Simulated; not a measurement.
## Field-gradient calculation of Th3P4

The run: field-gradient calculation of Th3P4 (P1, 14 atoms in the cell). Method and program: DFT, r2SCAN, plane-wave PAW, default files, scalar-relativistic, no spin polarisation.

It belongs to a series of runs on one base structure; here: atom 11 (P) moved by 0.15 A. Figures and captions count atoms from 1; the log counts them from 0 in places.

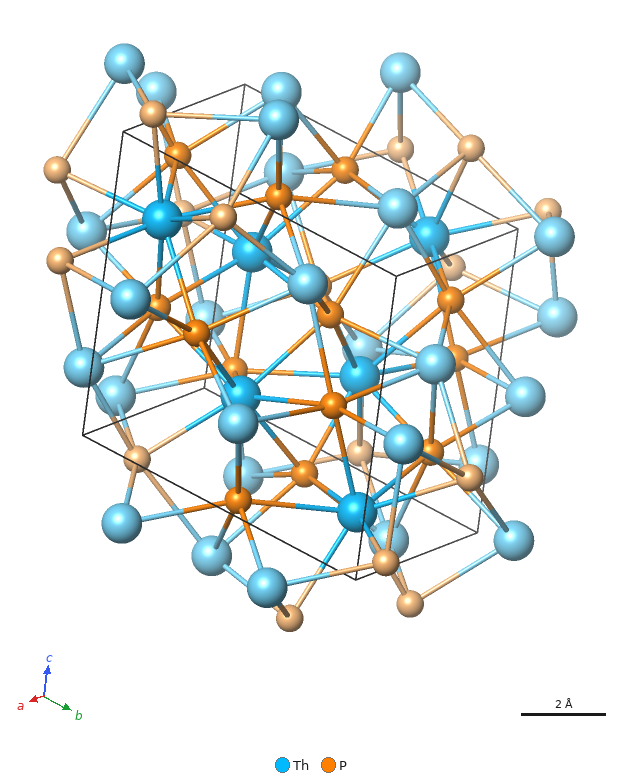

The structure as given in the input (ball-and-stick view of the cell of the calculation, seen slightly off an axis; neighbours outside the cell are drawn fainter).

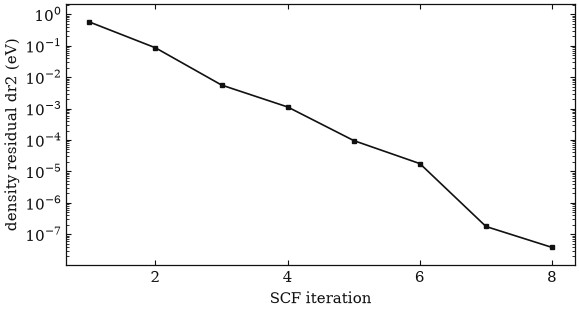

Convergence of the self-consistent field: density residual dr2 against the SCF iteration. The residual falls at every step.

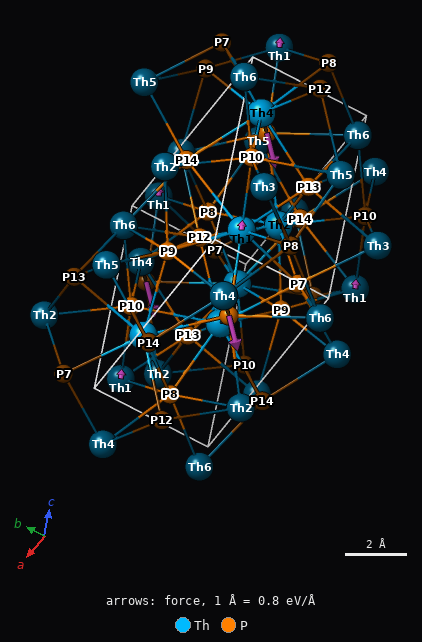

Forces on the atoms as pink arrows (ball-and-stick view of the cell of the calculation, seen at an oblique angle; neighbours outside the cell are drawn fainter; atoms are numbered from 1 in the order of the input); the smallest are left out. The largest act on P11 (1.04 eV/Å). The geometry is not a stationary point of this energy.

These pictures come from the run below.

Input:
```yaml
crystal:
  lattice:
    - [-4.3085, 4.3085, 4.3085]
    - [4.3085, -4.3085, 4.3085]
    - [4.3085, 4.3085, -4.3085]
  atoms:
    - { symbol: Th, position: [0.25, 0.625, 0.375] }
    - { symbol: Th, position: [0.375, 0.25, 0.625] }
    - { symbol: Th, position: [0.75, 0.875, 0.125] }
    - { symbol: Th, position: [0.125, 0.75, 0.875] }
    - { symbol: Th, position: [0.625, 0.375, 0.25] }
    - { symbol: Th, position: [0.875, 0.125, 0.75] }
    - { symbol: P, position: [0.1565712402, 0.1565712402, 0.1565712402] }
    - { symbol: P, position: [0.8434287598, 0.5, 0.0] }
    - { symbol: P, position: [0.5, 0.0, 0.3434287598] }
    - { symbol: P, position: [0.0, 0.8434287598, 0.5] }
    - { symbol: P, position: [0.3434287598, 0.5174074504, 0.0174074504] }
    - { symbol: P, position: [0.6565712402, 0.6565712402, 0.6565712402] }
    - { symbol: P, position: [0.0, 0.3434287598, 0.5] }
    - { symbol: P, position: [0.5, 0.0, 0.8434287598] }
kpoints:
  mp_grid: { grid: [4, 4, 4] }
scf:
  occupations: { method: fermi_dirac, width: 0.02 }
hamiltonian:
  xc: r2scan
  pseudopotentials: { kind: paw }
output:
  forces: true
  stress: true
  populations: true
  efg: { contact_densities: true }
```

Run as:
```bash
dft run input.yaml --threads 1 --pin off --max-ram 3072MiB --backend cpu --events-out ev --progress --plain --runs-dir out
```

Log:
```
Th: projections on atomic orbitals take those of the free atom [Xe 4f14 5d10] 5f0 6s2 6p6 6d2 7s2, of charge +0.00 (hamiltonian.pseudopotentials.projection_atoms); the dataset's partial waves leave at most 9.8e-5 of an orbital's norm unspanned inside its sphere
Th: output.efg is read without spin–orbit coupling, which moves field gradients at and beside such atoms by some per cent and up to a factor of two; PAW files take it under magnetization.noncollinear and magnetization.spin_orbit
Engine: dft, x86_64-unknown-linux-gnu
Pseudopotentials: kind: paw
Pseudopotential: Th, paw, valence charge 12, recommended cutoff 500 eV (meta_gga), Th.paw
Pseudopotential: P, paw, valence charge 5, recommended cutoff 500 eV (meta_gga), P.paw
Functional definition: r2SCAN
  parameter k0 = 0.174
  parameter k1 = 0.065
  parameter a1 = 4.9479
  exchange = r2scan_x(k0 = k0, k1 = k1, a1 = a1)
  correlation = r2scan_c
Crystal: 14 atoms, lattice volume = 319.918 Å³
Basis set: ecut = 500 eV, 8151 PW (Γ), exchange–correlation on 240×240×240 points (64 copies of the dense FFT grid, shifted against one another)
Bands: 70, of which v1, the nominal top of the filled ones, is band 56 counted from 1 (55 counted from 0)
Symmetry: 1 space group operations
Space group: P1 (ITA 1), of the structure as read, at distance tolerance 6.8e-5 Å
k-points: 36 of 64 (time reversal used)
Non-local potential: Th, projectors of the file, l = 0: 3, l = 1: 2, l = 2: 2, l = 3: 3
Non-local potential: P, projectors of the file, l = 0: 2, l = 1: 2, l = 2: 2
PAW form: soft (Blöchl's): semilocal exchange-correlation on the pseudo side does not see the compensation charge
PAW frozen core: Th, regenerated for the run's functional (the file was generated under x = pbe(κ = 0.804, μ = 0.2195149727645171), c = pbe(β = 0.06672455060314922))
PAW frozen core: P, regenerated for the run's functional (the file was generated under x = pbe(κ = 0.804, μ = 0.2195149727645171), c = pbe(β = 0.06672455060314922))
PAW one-centre angular grid: Th, 974 points (default); XC on 160 Gauss nodes
PAW one-centre angular grid: P, 302 points (default); XC on 160 Gauss nodes
Initial density: superposition of atomic densities (neutral atoms: chi_scale 0, normalization atom), corrected by the library's trained network
Initial wavefunctions: pseudopotential atomic-orbital guess
Functional: x = r2scan, c = r2scan; τ floored in thin density (d = 2e-4 eV/Å³)
SCF iter   1: F=—  HF=-85562.893790 eV  |F-HF|=—  |Δ(HF+E_count)|=         —  Δρ=1.04e-2  dr2=5.67e-1  dr2_τ=9.84e-2  ethr=1.77e-3  ⟨swp⟩=9.3  Hψ=13756  notcnv=0  defer=19
preconditioner: auto → Resta (q_TF=auto, 2.290 Å⁻¹)  ε∞=4.5  [insulator: Δε(μ)=0.367 eV  Ē_g=11.145 eV  σ=0.020 eV  W_gap=1.00  n_scr=54 (ndim 8)  ℏωp=20.8 eV  f_vac=0.000  D(μ)=0.00/eV (n_scr^D=0)  ε∞_Penn≈4.5]
SCF iter   2: F=—  HF=-85563.313217 eV  |F-HF|=—  |Δ(HF+E_count)|=   4.19e-1  Δρ=5.34e-3  dr2=8.54e-2  dr2_τ=8.01e-3  ethr=5.06e-4  ⟨swp⟩=4.0  Hψ=5225  notcnv=0  defer=323
SCF iter   3: F=—  HF=-85563.336070 eV  |F-HF|=—  |Δ(HF+E_count)|=   2.29e-2  Δρ=1.82e-3  dr2=5.58e-3  dr2_τ=2.63e-4  ethr=7.63e-5  ⟨swp⟩=5.0  Hψ=5086  notcnv=0  defer=323
SCF iter   4: F=—  HF=-85563.341329 eV  |F-HF|=—  |Δ(HF+E_count)|=   5.26e-3  Δρ=4.96e-4  dr2=1.12e-3  dr2_τ=3.74e-5  ethr=4.98e-6  ⟨swp⟩=2.6  Hψ=4400  notcnv=0  defer=323
SCF iter   5: F=—  HF=-85563.341499 eV  |F-HF|=—  |Δ(HF+E_count)|=   1.71e-4  Δρ=1.42e-4  dr2=9.55e-5  dr2_τ=2.91e-6  ethr=9.96e-7  ⟨swp⟩=2.1  Hψ=3201  notcnv=0  defer=323
SCF iter   6: F=—  HF=-85563.341433 eV  |F-HF|=—  |Δ(HF+E_count)|=   6.66e-5  Δρ=4.04e-5  dr2=1.77e-5  dr2_τ=7.46e-7  ethr=8.52e-8  ⟨swp⟩=2.1  Hψ=3677  notcnv=0  defer=323
SCF iter   7: F=—  HF=-85563.341433 eV  |F-HF|=—  |Δ(HF+E_count)|=   2.92e-7  Δρ=9.61e-6  dr2=1.77e-7  dr2_τ=6.95e-9  ethr=1.58e-8  ⟨swp⟩=2.1  Hψ=3067  notcnv=0  defer=323
SCF iter   8: F=-85563.341433 eV  HF=-85563.341433 eV  |F-HF|=1.65e-8  |Δ(HF+E_count)|=   2.57e-7  Δρ=2.51e-6  dr2=3.82e-8  dr2_τ=1.56e-9  ethr=8.93e-11  ⟨swp⟩=24.6  Hψ=17251  notcnv=0
SCF 1 converged in 8 iterations: F = -85563.341433 eV  dr2 = 3.82e-8
  greatest PAW one-centre occupation: 0.973 electrons in one spin orbital (limit 2), on the Th atom at site 2 (counted from 0), in its partial waves of l = 0
SCF converged after 8 iterations
Free energy (F): -85563.341433 eV
Harris-Foulkes:  -85563.341433 eV  (|F-HF|=1.65e-8)
Internal energy: -85563.341432 eV  (E = F + TS)
E sigma→0 (E₀):  -85563.341433 eV
Entropy (-TS):   -0.000001 eV (-0.000 meV/atom)
Fermi energy:    12.857024 eV
--- Per-component energies (eV) ---
  E_band       = 36.228123
  E_kinetic    = 1924.658337
  E_local      = -2299.616925  (includes V_loc(G=0)·N_el)
  E_nonlocal   = 1207.194068
  E_hartree    = 573.049169
  E_xc         = -2715.375973
  E_vxc        = -1704.477431  (∫ρ·V_xc dr)
  E_paw        = -77057.283345  (= ΣΔE_a)
  E_vpaw       = -318.153825  (= ΣTr[D̂ρ^β])
  E_aug_tail   = 0.000003  (compensation charges beyond the density's cutoff)
  E_vtau       = 80.526511  (kinetic-family band-sum trace: ∫τ·v_τ [+ j·A + Jᵃ·Aᵃ] dr)
  E_ewald      = -7196.126825
  E_core_change = 0.160058  (= ΣΔE_core)
  E_smearing   = -0.000001  (= −TS)
  E_closure    = 0.000000  (closes the sum)
  Σ components = -85563.341433   (vs F -85563.341433, Δ=0.00e0)
--- Forces (eV/Å), atoms counted from 1 ---
  atom   1  Th     0.24697226     0.05843086    -0.12832284
  atom   2  Th     0.16660897     0.05586122    -0.05473088
  atom   3  Th     0.04354177     0.02918496     0.07184255
  atom   4  Th     0.11117781    -0.08835673     0.02270564
  atom   5  Th     0.06932745    -0.10259544     0.00120381
  atom   6  Th     0.06915498     0.00494262     0.02262777
  atom   7  P      0.01327589     0.05322143     0.03542449
  atom   8  P      0.07910175    -0.10184982    -0.11202281
  atom   9  P      0.17543563    -0.03002691     0.08931504
  atom  10  P      0.01365323    -0.00490243     0.01855751
  atom  11  P     -1.03668044     0.04308325     0.05040976
  atom  12  P      0.03509604     0.03049312    -0.01868057
  atom  13  P     -0.00093667     0.07734361    -0.06252664
  atom  14  P      0.01428054    -0.02483230     0.06419903
  max |Σ_I F_I| component: 9.20e-6 eV/Å
--- Stress (GPa, compression-positive) ---
        2.343726      -0.026298       0.030411
       -0.026298       2.147940      -0.008245
        0.030411      -0.008245       2.505414
  P = ⅓ Tr σ = 2.3324 GPa (23.324 kbar)
--- PAW observables at the nuclei: V_zz in 10²¹ V/m², potentials from the cell's mean, atoms counted from 1 ---
  atom   1  Th V_zz =    -4.110422   η = 0.3928   by run symmetry: allowed
            electrostatic potential = -20417.609616 V   contact ρ = 31061879.684201 e/Å³
  atom   2  Th V_zz =    +5.329537   η = 0.6189   by run symmetry: allowed
            electrostatic potential = -20417.389746 V   contact ρ = 31061875.861546 e/Å³
  atom   3  Th V_zz =    +3.094895   η = 0.3893   by run symmetry: allowed
            electrostatic potential = -20417.525769 V   contact ρ = 31061878.553101 e/Å³
  atom   4  Th V_zz =    -1.933655   η = 0.8949   by run symmetry: allowed
            electrostatic potential = -20417.560756 V   contact ρ = 31061877.576212 e/Å³
  atom   5  Th V_zz =    -2.668486   η = 0.4038   by run symmetry: allowed
            electrostatic potential = -20417.472755 V   contact ρ = 31061874.769253 e/Å³
  atom   6  Th V_zz =    +3.460709   η = 0.1625   by run symmetry: allowed
            electrostatic potential = -20417.485128 V   contact ρ = 31061877.811288 e/Å³
  atom   7  P  V_zz =    -0.453328   η = 0.1773   by run symmetry: allowed
            electrostatic potential = -1503.033754 V   contact ρ = 15994.572109 e/Å³
  atom   8  P  V_zz =    -0.436134   η = 0.1148   by run symmetry: allowed
            electrostatic potential = -1503.036230 V   contact ρ = 15994.556557 e/Å³
  atom   9  P  V_zz =    -0.651370   η = 0.7019   by run symmetry: allowed
            electrostatic potential = -1503.005607 V   contact ρ = 15994.676340 e/Å³
  atom  10  P  V_zz =    -0.489864   η = 0.0672   by run symmetry: allowed
            electrostatic potential = -1503.035697 V   contact ρ = 15994.552351 e/Å³
  atom  11  P  V_zz =    +0.925970   η = 0.5698   by run symmetry: allowed
            electrostatic potential = -1503.020119 V   contact ρ = 15994.633796 e/Å³
  atom  12  P  V_zz =    -0.517943   η = 0.3577   by run symmetry: allowed
            electrostatic potential = -1503.036757 V   contact ρ = 15994.550916 e/Å³
  atom  13  P  V_zz =    -0.452136   η = 0.3623   by run symmetry: allowed
            electrostatic potential = -1503.036206 V   contact ρ = 15994.477752 e/Å³
  atom  14  P  V_zz =    -0.480380   η = 0.2197   by run symmetry: allowed
            electrostatic potential = -1503.032405 V   contact ρ = 15994.561290 e/Å³
--- Band table (eV; the first three rows and the last of 36) ---
  k-point 0: bands = ["-27.4995", "-27.4397", "-27.4265", "-27.3958", "-27.3688", "-27.3348", "-5.6451", "-5.6345", "-5.6225", "-5.5011", "-5.4970", "-5.4851", "-5.4777", "-5.0929", "-5.0736", "-5.0693", "-4.9990", "-4.9693", "-4.8288", "-4.8124", "-4.8066", "-4.7847", "-4.7779", "-4.7674", "1.1690", "2.3543", "3.4739", "3.5087", "3.5191", "3.7237", "3.7327", "3.7440", "8.2974", "8.3074", "8.3387", "8.5251", "8.5455", "8.7323", "8.8034", "9.9580", "10.1142", "10.1325", "10.1801", "10.4572", "11.3267", "11.4052", "11.4668", "11.5988", "11.6460", "11.6488", "11.9058", "11.9205", "11.9655", "12.3713", "12.4386", "12.4985", "13.0514", "13.0894", "13.5855", "13.6128", "13.6582", "14.4930", "14.8021", "14.8121", "14.8298", "15.2948", "15.3109", "15.3329", "15.3957", "15.4197"]
  k-point 1: bands = ["-27.4972", "-27.4392", "-27.4261", "-27.3984", "-27.3680", "-27.3362", "-5.6714", "-5.6651", "-5.5879", "-5.5706", "-5.3979", "-5.3617", "-5.3010", "-5.2140", "-5.1245", "-5.0601", "-5.0045", "-4.9439", "-4.8797", "-4.8673", "-4.8592", "-4.8118", "-4.7920", "-4.7806", "1.5831", "2.4374", "3.2984", "3.3686", "3.4130", "3.5399", "3.5664", "3.6592", "8.0494", "8.2512", "8.7611", "8.7841", "9.0526", "9.1603", "9.4916", "9.8512", "9.9334", "10.0369", "10.1869", "10.5250", "10.9028", "11.1049", "11.1997", "11.2590", "11.4995", "11.5226", "11.6016", "11.7556", "11.9418", "11.9927", "12.0909", "12.5500", "13.4584", "13.6407", "13.8110", "13.8297", "13.9073", "14.4810", "14.7563", "14.8519", "14.9243", "15.0829", "15.2346", "15.2889", "15.3302", "15.4434"]
  k-point 2: bands = ["-27.4949", "-27.4386", "-27.4257", "-27.4012", "-27.3673", "-27.3377", "-5.6827", "-5.6806", "-5.4899", "-5.4757", "-5.3922", "-5.3778", "-5.1991", "-5.1860", "-5.1655", "-5.1620", "-5.0106", "-4.9859", "-4.9269", "-4.9219", "-4.8708", "-4.8577", "-4.7777", "-4.7723", "2.4133", "2.4804", "2.8698", "2.9153", "3.3087", "3.3520", "3.5725", "3.6001", "8.3247", "8.3558", "8.9168", "8.9704", "9.5853", "9.6251", "9.7776", "9.8393", "10.0362", "10.0721", "10.3495", "10.3688", "10.5028", "10.5182", "11.0476", "11.1297", "11.1921", "11.2118", "11.4739", "11.4967", "11.5392", "11.6881", "12.2912", "12.3528", "13.7920", "13.8051", "14.3561", "14.3772", "14.4243", "14.4453", "14.8152", "14.8310", "14.9441", "14.9619", "15.1179", "15.1312", "15.4976", "15.5230"]
  k-point 35: bands = ["-27.4928", "-27.4346", "-27.4252", "-27.4011", "-27.3723", "-27.3395", "-5.4956", "-5.4878", "-5.4858", "-5.4688", "-5.4652", "-5.4585", "-5.3126", "-5.3042", "-4.9969", "-4.9891", "-4.9784", "-4.9655", "-4.9620", "-4.9393", "-4.9352", "-4.9278", "-4.9178", "-4.9107", "2.8175", "2.8834", "2.8880", "2.8894", "2.8904", "2.9411", "3.7547", "3.7674", "8.7459", "8.8095", "8.8255", "8.8318", "8.8456", "8.8822", "9.4551", "9.4712", "9.5010", "9.5059", "9.5287", "9.5810", "11.1220", "11.1709", "11.1979", "11.2122", "11.2349", "11.2999", "11.6191", "11.6840", "12.4892", "12.5496", "12.5523", "12.6361", "14.4623", "14.4809", "14.4909", "14.5128", "14.5389", "14.5523", "15.1721", "15.1930", "15.1987", "15.2076", "15.2212", "15.2259", "15.2282", "15.2337"]
--- Löwdin populations: 14 sites ---
  site symbol       q [e]
     0     Th     11.6704
     1     Th     11.6181
     2     Th     11.6482
     3     Th     11.6569
     4     Th     11.6371
     5     Th     11.6383
     6      P      5.2202
     7      P      5.2213
     8      P      5.2088
     9      P      5.2229
    10      P      5.2150
    11      P      5.2217
    12      P      5.2265
    13      P      5.2220
  spilling = 0.003326 (of n_electrons = 112.000000)
```

File populations.tsv:
```
# site	symbol	l	j	q
# orbitals = lowdin
# n_electrons = 112.000000
# spilling = 0.003326
# projection_atom_Th: [Xe 4f14 5d10] 5f0 6s2 6p6 6d2 7s2
0	Th	0_6S	-	1.945038
0	Th	0_7S	-	0.493388
0	Th	1_6P	-	5.958877
0	Th	2_6D	-	2.660908
0	Th	3_5F	-	0.612228
1	Th	0_6S	-	1.947664
1	Th	0_7S	-	0.492567
1	Th	1_6P	-	5.962053
1	Th	2_6D	-	2.620091
1	Th	3_5F	-	0.595724
2	Th	0_6S	-	1.946071
2	Th	0_7S	-	0.493286
2	Th	1_6P	-	5.960334
2	Th	2_6D	-	2.640702
2	Th	3_5F	-	0.607843
3	Th	0_6S	-	1.945655
3	Th	0_7S	-	0.492462
3	Th	1_6P	-	5.959798
3	Th	2_6D	-	2.649443
3	Th	3_5F	-	0.609517
4	Th	0_6S	-	1.946735
4	Th	0_7S	-	0.491606
4	Th	1_6P	-	5.961185
4	Th	2_6D	-	2.632731
4	Th	3_5F	-	0.604849
5	Th	0_6S	-	1.946636
5	Th	0_7S	-	0.492633
5	Th	1_6P	-	5.960993
5	Th	2_6D	-	2.636455
5	Th	3_5F	-	0.601619
6	P	0_3S	-	1.438400
6	P	1_3P	-	3.781835
7	P	0_3S	-	1.438044
7	P	1_3P	-	3.783208
8	P	0_3S	-	1.438917
8	P	1_3P	-	3.769916
9	P	0_3S	-	1.438209
9	P	1_3P	-	3.784730
10	P	0_3S	-	1.437323
10	P	1_3P	-	3.777629
11	P	0_3S	-	1.438060
11	P	1_3P	-	3.783637
12	P	0_3S	-	1.437080
12	P	1_3P	-	3.789377
13	P	0_3S	-	1.438306
13	P	1_3P	-	3.783734
```

Key numbers:

- outcome: converged
- space group (tolerance 0.01 Å): P1 (1)
- electrons treated: 112
- free energy: −85563.3414 eV
- Fermi energy: 12.857 eV
- pressure: 2.33 GPa
- field gradient V_zz (10²¹ V/m²): Th −4.11, Th 5.33, Th 3.09, Th −1.93, Th −2.67, Th 3.46, P −0.45, P −0.44 (the first 8 of 14 sites)
- largest force (length of the vector): 1.039 eV/Å
- hardware: 1 thread of an x86-64 CPU, shared host
- wall time: 2.7 min
- peak memory: 1.8 GiB

The program warns: the field gradients leave out spin–orbit coupling. Spin–orbit coupling is left out, which matters for Th.
